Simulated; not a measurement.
**B_Zn (−1) in a 54-atom cell of ZnS (F-43m)**

One charge state (−1) of a substitutional impurity in ZnS (F-43m), run in a cell of 54 host atoms with 1 Zn taken out and 1 B put in.

Calculated with an electronic-structure code; plane-wave PAW DFT, r2SCAN; relaxation and single points of a defect supercell at fixed charge in a uniform background.

### 1. Starting point

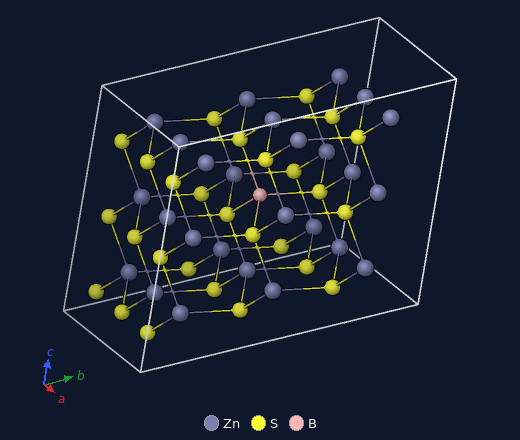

The cell as given, slightly off an axis (zinc blue, sulfur yellow, boron pink).

The cell holds 54 atoms: 26 Zn, 27 S and 1 B. Cell: a = 11.435 Å, b = 11.435 Å, c = 11.435 Å, α = 60.0°, β = 60.0°, γ = 60.0°. It derives from ZnS (space group F-43m). Nearest the centre at fractional (0.667, 0.333, 0.667): B47 at 0.00 Å, S22 at 2.33 Å, S40 at 2.33 Å, S24 at 2.33 Å, S28 at 2.33 Å, Zn43 at 3.81 Å, Zn35 at 3.81 Å, Zn11 at 3.81 Å. The cell carries charge −1.

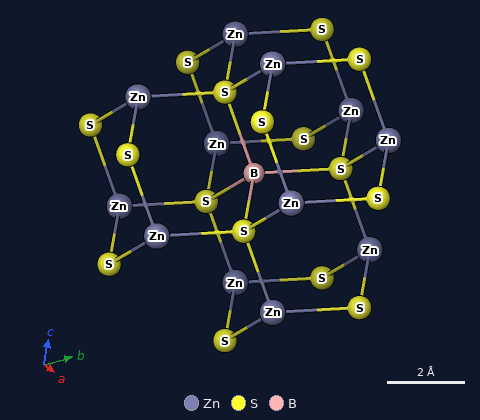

The atoms within 5 Å of the centre.

Screening for the image-charge correction: ε∞ = 6.09, ε0 = 9.21, computed on the host (DFPT, PBEsol, on the r2SCAN cell), and a cell off the functional's own equilibrium shifts the ionic part.

The cell's shortest repeat is 11.4 Å.

### 2. Relaxing the atoms, r2SCAN

Each atom starts 0.05 Å or so off its site in a random direction: a symmetric start keeps its symmetry, and would miss off-centre moves and Jahn–Teller distortions. Forces are taken at one point at (¼, ¼, ¼). The cell holds 1 electron more than the neutral one, with a uniform background that keeps it neutral on the whole.

File qm1.relax/input.yaml:

```yaml
crystal:
  lattice:
    - [0.0, 8.08548368, 8.08548368]
    - [8.08548368, 0.0, 8.08548368]
    - [8.08548368, 8.08548368, 0.0]
  atoms:
    - { symbol: Zn, position: [0.0, 0.0, 0.0] }
    - { symbol: S, position: [0.25, 0.25, 0.25] }
    - { symbol: Zn, position: [0.0, 0.0, 0.33333333] }
    - { symbol: S, position: [0.25, 0.25, 0.58333333] }
    - { symbol: Zn, position: [0.0, 0.0, 0.66666667] }
    - { symbol: S, position: [0.25, 0.25, 0.91666667] }
    - { symbol: Zn, position: [0.0, 0.33333333, 0.0] }
    - { symbol: S, position: [0.25, 0.58333333, 0.25] }
    - { symbol: Zn, position: [0.0, 0.33333333, 0.33333333] }
    - { symbol: S, position: [0.25, 0.58333333, 0.58333333] }
    - { symbol: Zn, position: [0.0, 0.33333333, 0.66666667] }
    - { symbol: S, position: [0.25, 0.58333333, 0.91666667] }
    - { symbol: Zn, position: [0.0, 0.66666667, 0.0] }
    - { symbol: S, position: [0.25, 0.91666667, 0.25] }
    - { symbol: Zn, position: [0.0, 0.66666667, 0.33333333] }
    - { symbol: S, position: [0.25, 0.91666667, 0.58333333] }
    - { symbol: Zn, position: [0.0, 0.66666667, 0.66666667] }
    - { symbol: S, position: [0.25, 0.91666667, 0.91666667] }
    - { symbol: Zn, position: [0.33333333, 0.0, 0.0] }
    - { symbol: S, position: [0.58333333, 0.25, 0.25] }
    - { symbol: Zn, position: [0.33333333, 0.0, 0.33333333] }
    - { symbol: S, position: [0.58333333, 0.25, 0.58333333] }
    - { symbol: Zn, position: [0.33333333, 0.0, 0.66666667] }
    - { symbol: S, position: [0.58333333, 0.25, 0.91666667] }
    - { symbol: Zn, position: [0.33333333, 0.33333333, 0.0] }
    - { symbol: S, position: [0.58333333, 0.58333333, 0.25] }
    - { symbol: Zn, position: [0.33333333, 0.33333333, 0.33333333] }
    - { symbol: S, position: [0.58333333, 0.58333333, 0.58333333] }
    - { symbol: Zn, position: [0.33333333, 0.33333333, 0.66666667] }
    - { symbol: S, position: [0.58333333, 0.58333333, 0.91666667] }
    - { symbol: Zn, position: [0.33333333, 0.66666667, 0.0] }
    - { symbol: S, position: [0.58333333, 0.91666667, 0.25] }
    - { symbol: Zn, position: [0.33333333, 0.66666667, 0.33333333] }
    - { symbol: S, position: [0.58333333, 0.91666667, 0.58333333] }
    - { symbol: Zn, position: [0.33333333, 0.66666667, 0.66666667] }
    - { symbol: S, position: [0.58333333, 0.91666667, 0.91666667] }
    - { symbol: Zn, position: [0.66666667, 0.0, 0.0] }
    - { symbol: S, position: [0.91666667, 0.25, 0.25] }
    - { symbol: Zn, position: [0.66666667, 0.0, 0.33333333] }
    - { symbol: S, position: [0.91666667, 0.25, 0.58333333] }
    - { symbol: Zn, position: [0.66666667, 0.0, 0.66666667] }
    - { symbol: S, position: [0.91666667, 0.25, 0.91666667] }
    - { symbol: Zn, position: [0.66666667, 0.33333333, 0.0] }
    - { symbol: S, position: [0.91666667, 0.58333333, 0.25] }
    - { symbol: Zn, position: [0.66666667, 0.33333333, 0.33333333] }
    - { symbol: S, position: [0.91666667, 0.58333333, 0.58333333] }
    - { symbol: B, position: [0.66666667, 0.33333333, 0.66666667] }
    - { symbol: S, position: [0.91666667, 0.58333333, 0.91666667] }
    - { symbol: Zn, position: [0.66666667, 0.66666667, 0.0] }
    - { symbol: S, position: [0.91666667, 0.91666667, 0.25] }
    - { symbol: Zn, position: [0.66666667, 0.66666667, 0.33333333] }
    - { symbol: S, position: [0.91666667, 0.91666667, 0.58333333] }
    - { symbol: Zn, position: [0.66666667, 0.66666667, 0.66666667] }
    - { symbol: S, position: [0.91666667, 0.91666667, 0.91666667] }
  host:
    repeats: [3, 3, 3]
    atoms:
      - { symbol: Zn, position: [0.0, 0.0, 0.0] }
      - { symbol: S, position: [0.75, 0.75, 0.75] }
total_charge: -1
basis:
  ecutwfc: 500
  xc_grid: 2
hamiltonian:
  xc: r2scan
  pseudopotentials: { kind: paw, paw: { folder: soft_1 } }
kpoints:
  mp_grid: { grid: [1, 1, 1], shift: [0.25, 0.25, 0.25] }
scf:
  occupations: { method: fixed }
  max_iter: 100
output:
  forces: true
  charged_corrections:
    epsilon: 6.09
    static_epsilon: 9.21
    defect_position: [0.666667, 0.333333, 0.666667]
relax:
  f_tol: 0.02
  max_steps: 80
  random_displacement: { amplitude: 0.05, seed: 9938 }
checkpoint:
  write: "../qm1.relax.run"
  compress: false
  write_wavefunctions: true
  write_every: 100000
```

Run with:

```console
$ dft run input.yaml --threads 4 --pin off --max-ram 15073MiB --backend cpu --events-out ev --progress --plain --runs-dir out
```

Numbers of over 12 decimals in the logs are rounded to 6 here.

What it wrote:

```text
[... repeated set-up lines and file paths are left out, and long positions are rounded to six places ...]
Engine: dft, x86_64-unknown-linux-gnu
Pseudopotentials: kind: paw
Pseudopotential: Zn, paw, valence charge 12, recommended cutoff 500 eV (meta_gga), soft_1/Zn.paw
Pseudopotential: S, paw, valence charge 6, recommended cutoff 500 eV (meta_gga), soft_1/S.paw
Pseudopotential: B, paw, valence charge 3, recommended cutoff 500 eV (meta_gga), soft_1/B.paw
Functional definition: r2SCAN
  parameter k0 = 0.174
  parameter k1 = 0.065
  parameter a1 = 4.9479
  exchange = r2scan_x(k0 = k0, k1 = k1, a1 = a1)
  correlation = r2scan_c
Crystal: 54 atoms, lattice volume = 1057.178 Å³
Basis set: ecut = 500 eV, 26813 PW (Γ), exchange–correlation on 180×180×180 points (8 copies of the dense FFT grid, shifted against one another)
Bands: 293, of which v1, the nominal top of the filled ones, is band 239 counted from 1 (238 counted from 0)
Symmetry: 1 space group operations
k-points: 1
Non-local potential: Zn, projectors of the file, l = 0: 2, l = 1: 2, l = 2: 3, l = 3: 1
Non-local potential: S, projectors of the file, l = 0: 2, l = 1: 2, l = 2: 1
Non-local potential: B, projectors of the file, l = 0: 2, l = 1: 2, l = 2: 1
PAW form: soft (Blöchl's): semilocal exchange-correlation on the pseudo side does not see the compensation charge
PAW frozen core: Zn, regenerated for the run's functional (the file was generated under x = pbe(κ = 0.804, μ = 0.219515), c = pbe(β = 0.066725))
PAW frozen core: S, regenerated for the run's functional (the file was generated under x = pbe(κ = 0.804, μ = 0.219515), c = pbe(β = 0.066725))
PAW frozen core: B, regenerated for the run's functional (the file was generated under x = pbe(κ = 0.804, μ = 0.219515), c = pbe(β = 0.066725))
PAW one-centre angular grid: Zn, 590 points (default); XC on 160 Gauss nodes
PAW one-centre angular grid: S, 302 points (default); XC on 160 Gauss nodes
PAW one-centre angular grid: B, 302 points (default); XC on 223 of its mesh's 2233 points in the sphere
Initial density: superposition of atomic densities (chi_scale 0.1, normalization cell, long waves kept (reshape's long-wave potential 0.16 eV rms))
Initial wavefunctions: pseudopotential atomic-orbital guess
Functional: x = r2scan, c = r2scan; τ floored in thin density (d = 2e-4 eV/Å³)
iter 1 solved again at ethr=2.68e-3 eV; its pass at ethr=3.10e-3 eV (dr2=1.28e1 eV) is discarded
SCF iter   1: F=—  HF=-111118.519843 eV  |F-HF|=—  |Δ(HF+E_count)|=         —  Δρ=4.60e-2  dr2=1.29e1  dr2_τ=4.28e-1  ethr=2.68e-3  ⟨swp⟩=1.0  Hψ=1390  notcnv=0  defer=49
preconditioner: auto → Resta (q_TF=auto, 2.390 Å⁻¹)  ε∞=5.6  [insulator: Δε(μ)=0.608 eV  Ē_g=11.685 eV  n_scr=258 (ndim 8)  ℏωp=25.0 eV  f_vac=0.000  ε∞_Penn≈5.6]
SCF iter   2: F=—  HF=-111118.006688 eV  |F-HF|=—  |Δ(HF+E_count)|=   5.13e-1  Δρ=1.85e-2  dr2=2.93e0  dr2_τ=3.34e-2  ethr=2.68e-3  ⟨swp⟩=2.0  Hψ=461  notcnv=0  defer=51
SCF iter   3: F=—  HF=-111118.297281 eV  |F-HF|=—  |Δ(HF+E_count)|=   2.91e-1  Δρ=1.23e-2  dr2=9.78e-1  dr2_τ=1.23e-2  ethr=6.13e-4  ⟨swp⟩=2.0  Hψ=536  notcnv=0  defer=51
SCF iter   4: F=—  HF=-111118.186855 eV  |F-HF|=—  |Δ(HF+E_count)|=   1.10e-1  Δρ=2.98e-3  dr2=6.18e-2  dr2_τ=9.72e-4  ethr=2.05e-4  ⟨swp⟩=2.0  Hψ=458  notcnv=0  defer=52
SCF iter   5: F=—  HF=-111118.202420 eV  |F-HF|=—  |Δ(HF+E_count)|=   1.56e-2  Δρ=6.04e-4  dr2=7.01e-3  dr2_τ=3.29e-4  ethr=1.29e-5  ⟨swp⟩=3.0  Hψ=401  notcnv=0  defer=52
SCF iter   6: F=—  HF=-111118.203484 eV  |F-HF|=—  |Δ(HF+E_count)|=   1.06e-3  Δρ=2.86e-4  dr2=5.96e-4  dr2_τ=1.64e-5  ethr=1.47e-6  ⟨swp⟩=2.0  Hψ=403  notcnv=0  defer=52
SCF iter   7: F=—  HF=-111118.203774 eV  |F-HF|=—  |Δ(HF+E_count)|=   2.91e-4  Δρ=2.13e-4  dr2=2.89e-4  dr2_τ=2.75e-6  ethr=1.25e-7  ⟨swp⟩=2.0  Hψ=456  notcnv=0  defer=52
SCF iter   8: F=—  HF=-111118.203704 eV  |F-HF|=—  |Δ(HF+E_count)|=   7.00e-5  Δρ=8.25e-5  dr2=4.60e-5  dr2_τ=1.02e-6  ethr=6.04e-8  ⟨swp⟩=2.0  Hψ=456  notcnv=0  defer=52
SCF iter   9: F=-111118.203695 eV  HF=-111118.203695 eV  |F-HF|=7.59e-7  |Δ(HF+E_count)|=   9.66e-6  Δρ=2.50e-5  dr2=3.37e-6  dr2_τ=3.50e-8  ethr=2.09e-9  ⟨swp⟩=5.0  Hψ=1159  notcnv=0
SCF 1 converged in 9 iterations: F = -111118.203695 eV  dr2 = 3.37e-6
  greatest PAW one-centre occupation: 0.983 electrons in one spin orbital (limit 2), on the Zn atom at site 30 (counted from 0), in its partial waves of l = 2
relax step   1: F+E_penalty+E_count = -111118.20369545 eV  Δ(F+E_penalty+E_count) = +0.000e0 eV  max|allowed force component| = 7.814e-1 eV/Å  Δτ_max = 0.0000 Å  (9 SCF iters, dr2 threshold 1.00e-5 eV, accepted)
[... the SCF cycles and remarks between the steps are left out from here to the last step ...]
relax step   2: F+E_penalty+E_count = -111118.74908505 eV  Δ(F+E_penalty+E_count) = -5.454e-1 eV  max|allowed force component| = 3.995e-1 eV/Å  Δτ_max = 0.0928 Å  (6 SCF iters, dr2 threshold 3.82e-5 eV, accepted)
relax step   3: F+E_penalty+E_count = -111119.04618403 eV  Δ(F+E_penalty+E_count) = -2.971e-1 eV  max|allowed force component| = 3.329e-1 eV/Å  Δτ_max = 0.1714 Å  (7 SCF iters, dr2 threshold 9.98e-6 eV, accepted)
relax step   4: F+E_penalty+E_count = -111119.19749526 eV  Δ(F+E_penalty+E_count) = -1.513e-1 eV  max|allowed force component| = 4.104e-1 eV/Å  Δτ_max = 0.1430 Å  (6 SCF iters, dr2 threshold 2.90e-5 eV, accepted)
relax step   5: F+E_penalty+E_count = -111119.22876170 eV  Δ(F+E_penalty+E_count) = -3.127e-2 eV  max|allowed force component| = 3.522e-1 eV/Å  Δτ_max = 0.1266 Å  (6 SCF iters, dr2 threshold 1.00e-4 eV, accepted)
relax step   6: F+E_penalty+E_count = -111119.30338242 eV  Δ(F+E_penalty+E_count) = -7.462e-2 eV  max|allowed force component| = 4.791e-2 eV/Å  Δτ_max = 0.0525 Å  (5 SCF iters, dr2 threshold 9.14e-5 eV, accepted)
relax step   7: F+E_penalty+E_count = -111119.30339604 eV  Δ(F+E_penalty+E_count) = -1.362e-5 eV  max|allowed force component| = 4.809e-2 eV/Å  Δτ_max = 0.0000 Å  (5 SCF iters, accepted)
relax step   8: F+E_penalty+E_count = -111119.30686099 eV  Δ(F+E_penalty+E_count) = -3.465e-3 eV  max|allowed force component| = 2.462e-2 eV/Å  Δτ_max = 0.0136 Å  (7 SCF iters, accepted)
relax step   9: F+E_penalty+E_count = -111119.29861941 eV  Δ(F+E_penalty+E_count) = +8.242e-3 eV  max|allowed force component| = 1.568e-1 eV/Å  Δτ_max = 0.0309 Å  (7 SCF iters, rejected (line search))
SCF iter   1: F=—  HF=-111119.261024 eV  |F-HF|=—  |Δ(HF+E_count)|=         —  Δρ=1.30e-3  dr2=1.38e-2  dr2_τ=4.64e-2  ethr=2.84e-5  ⟨swp⟩=7.0  Hψ=731  notcnv=0  defer=51
SCF iter   2: F=—  HF=-111119.305820 eV  |F-HF|=—  |Δ(HF+E_count)|=   4.48e-2  Δρ=6.85e-4  dr2=1.97e-3  dr2_τ=7.66e-5  ethr=2.89e-6  ⟨swp⟩=4.0  Hψ=635  notcnv=0  defer=51
SCF iter   3: F=—  HF=-111119.306492 eV  |F-HF|=—  |Δ(HF+E_count)|=   6.72e-4  Δρ=2.78e-4  dr2=3.86e-4  dr2_τ=8.78e-6  ethr=4.12e-7  ⟨swp⟩=2.0  Hψ=455  notcnv=0  defer=51
SCF iter   4: F=—  HF=-111119.306710 eV  |F-HF|=—  |Δ(HF+E_count)|=   2.18e-4  Δρ=1.01e-4  dr2=6.85e-5  dr2_τ=7.59e-7  ethr=8.07e-8  ⟨swp⟩=2.0  Hψ=479  notcnv=0  defer=51
SCF iter   5: F=—  HF=-111119.307335 eV  |F-HF|=—  |Δ(HF+E_count)|=   6.25e-4  Δρ=3.03e-5  dr2=1.22e-5  dr2_τ=1.72e-7  ethr=1.43e-8  ⟨swp⟩=2.0  Hψ=455  notcnv=0  defer=50
SCF iter   6: F=—  HF=-111119.307336 eV  |F-HF|=—  |Δ(HF+E_count)|=   1.13e-6  Δρ=8.00e-6  dr2=1.05e-6  dr2_τ=1.47e-8  ethr=2.55e-9  ⟨swp⟩=2.0  Hψ=455  notcnv=0  defer=50
SCF iter   7: F=-111119.307336 eV  HF=-111119.307336 eV  |F-HF|=1.61e-8  |Δ(HF+E_count)|=   2.74e-7  Δρ=2.19e-6  dr2=5.30e-8  dr2_τ=1.87e-9  ethr=2.09e-11  ⟨swp⟩=4.0  Hψ=1258  notcnv=0
SCF 10 converged in 7 iterations: F = -111119.307336 eV  dr2 = 5.30e-8
relax step  10: F+E_penalty+E_count = -111119.30733638 eV  Δ(F+E_penalty+E_count) = -4.754e-4 eV  max|allowed force component| = 8.019e-3 eV/Å  Δτ_max = 0.0045 Å  (7 SCF iters, accepted)
NSCF: frozen V_eff on 1 k-points
the band table was solved once a step of the walk had ended and its energy, with any forces and stress, was formed, with the checks that follow a solve (1297 applications of the Hamiltonian). They found nothing against the state; [...]
iter 1 solved again at ethr=1.11e-11 eV; its pass at ethr=3.10e-3 eV (dr2=5.30e-8 eV) is discarded
SCF iter   1: F=—  HF=-111119.307336 eV  |F-HF|=—  |Δ(HF+E_count)|=         —  Δρ=2.20e-6  dr2=5.31e-8  dr2_τ=1.88e-9  ethr=1.11e-11  ⟨swp⟩=1.0  Hψ=813  notcnv=0
SCF iter   2: F=-111119.307336 eV  HF=-111119.307336 eV  |F-HF|=1.60e-9  |Δ(HF+E_count)|=   1.95e-9  Δρ=1.15e-6  dr2=1.81e-8  dr2_τ=2.08e-10  ethr=1.11e-11  ⟨swp⟩=4.0  Hψ=987  notcnv=0
SCF 11 converged in 2 iterations: F = -111119.307336 eV  dr2 = 1.81e-8
NSCF: frozen V_eff on 1 k-points
the band table was solved once a step of the walk had ended and its energy, with any forces and stress, was formed, with the checks that follow a solve (895 applications of the Hamiltonian). They found nothing against the state; [...]
SCF converged after 2 iterations
Free energy (F): -111119.307336 eV
Harris-Foulkes:  -111119.307336 eV  (|F-HF|=1.60e-9)
Internal energy: -111119.307336 eV  (E = F + TS)
E sigma→0 (E₀):  -111119.307336 eV
Fermi energy:    8.303457 eV
--- Per-component energies (eV) ---
  E_band       = -69.842605
  E_kinetic    = 6708.249173
  E_local      = -59458.004824  (includes V_loc(G=0)·N_el)
  E_nonlocal   = 22433.859454
  E_hartree    = 22738.037318
  E_xc         = -4122.414640
  E_vxc        = -3788.881549  (∫ρ·V_xc dr)
  E_paw        = -66567.580407  (= ΣΔE_a)
  E_vpaw       = -11625.238631  (= ΣTr[D̂ρ^β])
  E_aug_tail   = 0.001798  (compensation charges beyond the density's cutoff)
  E_vtau       = 184.100659  (kinetic-family band-sum trace: ∫τ·v_τ [+ j·A + Jᵃ·Aᵃ] dr)
  E_ewald      = -32843.725027
  E_core_change = -7.730182  (= ΣΔE_core)
  E_smearing   = -0.000000  (= −TS)
  E_closure    = 0.000000  (closes the sum)
  E_deformation_potential = -11.821796  (in the stress; not in F)
  Σ components = -111119.307336   (vs F -111119.307336, Δ=0.00e0)
--- Forces (eV/Å), atoms counted from 1 ---
  atom   1  Zn     0.00282894     0.00064534     0.00024549
  atom   2  S     -0.00048304    -0.00013944    -0.00048787
  [... 8 atoms left out ...]
  atom  11  Zn    -0.00228644    -0.00245294    -0.00298437
  [... 10 atoms left out ...]
  atom  22  S     -0.00246810    -0.00301120    -0.00415337
  [... 1 atom left out ...]
  atom  24  S      0.00133899     0.00283563     0.00802434
  atom  25  Zn    -0.00104813    -0.00214370    -0.00042129
  [... 2 atoms left out ...]
  atom  28  S      0.00413879     0.00568558     0.00170331
  [... 6 atoms left out ...]
  atom  35  Zn    -0.00126433     0.00149535    -0.00260130
  [... 4 atoms left out ...]
  atom  40  S      0.00721043     0.00390727     0.00354501
  [... 2 atoms left out ...]
  atom  43  Zn    -0.00311217    -0.00325647    -0.00264346
  [... 3 atoms left out ...]
  atom  47  B     -0.00076441    -0.00060563    -0.00170748
  [... 5 atoms left out ...]
  atom  53  Zn    -0.00215140    -0.00266483    -0.00315557
  [... 1 atom left out ...]
  max |Σ_I F_I| component: 8.15e-4 eV/Å
--- Charged-cell corrections in eV (Makov–Payne, q = -1.000 e, ε = 9.210) ---
  F (periodic)     = -111119.307336  (uncorrected; the corrections below are reported, never added to it)
  E_corr1          = +0.221642  (monopole, q²α_M/2εL)
  F Makov-Payne    = -111119.085694  (F + E_corr1; no measured alignment; for a localised charge, not one spread in a band: unchecked)
  no potential alignment in this run, which stands beside a crystal: run the host's input off dft write-host-input, and read the two finished runs by dft place-levels (neither reads a slab, a wire or a sheet, whose cell leaves a vacuum)
--- Band table (eV) ---
  k-point 0: bands = ["-8.7091", "-7.9848", "-7.6719", "-7.5489", [... 285 left out ...] "12.6845", "12.6846", "12.6891", "12.7510"]
--- Relaxed structure (10 steps of the walk, 9 accepted, 0 SCFs on fresh bases) ---
  F+E_penalty+E_count = -111119.30733638 eV   max|allowed force component| = 8.019e-3 eV/Å
  atoms:
    - { symbol: Zn, position: [-0.000444, -0.001669, -5.3045051843922646e-5] }
    - { symbol: S, position: [0.250476, 0.249571, 0.250837] }
    [... 8 atoms left out ...]
    - { symbol: Zn, position: [-0.003523, 0.330902, 0.665333] }
    [... 10 atoms left out ...]
    - { symbol: S, position: [0.595655, 0.261735, 0.596107] }
    [... 1 atom left out ...]
    - { symbol: S, position: [0.594230, 0.260261, 0.883322] }
    - { symbol: Zn, position: [0.340010, 0.330069, -0.001364] }
    [... 2 atoms left out ...]
    - { symbol: S, position: [0.594266, 0.548903, 0.594653] }
    [... 6 atoms left out ...]
    - { symbol: Zn, position: [0.339990, 0.664278, 0.664459] }
    [... 4 atoms left out ...]
    - { symbol: S, position: [0.882837, 0.260271, 0.594682] }
    [... 2 atoms left out ...]
    - { symbol: Zn, position: [0.664869, 0.330898, -0.003010] }
    [... 3 atoms left out ...]
    - { symbol: B, position: [0.666644, 0.332716, 0.667094] }
    [... 5 atoms left out ...]
    - { symbol: Zn, position: [0.664867, 0.662575, 0.665314] }
    [... 1 atom left out ...]
```

Elapsed: 5.3 min, on 4 threads of Intel Xeon Platinum 8259CL at 2.50GHz (Skylake/Cascade Lake), shared host; peak memory 2.9 GiB.

(Continued in part 2 of 2.)

[Logs are printed without paths, hosts, clocks, repeated set-up lines and the standing remarks that a program may print on its own settings, such as how far it seeks lower states.]

[Hosts, paths, dates, database ids (printed as entryN), source tags and the programs' standing remarks are cut or masked in the printed files.]

[A defect's name tells the site on which it was built; relaxed atoms can leave that site.]

[For some hosts the program warned that the k-mesh of the response run may be too coarse for force constants and the static dielectric constant; such warnings are not shown here.]
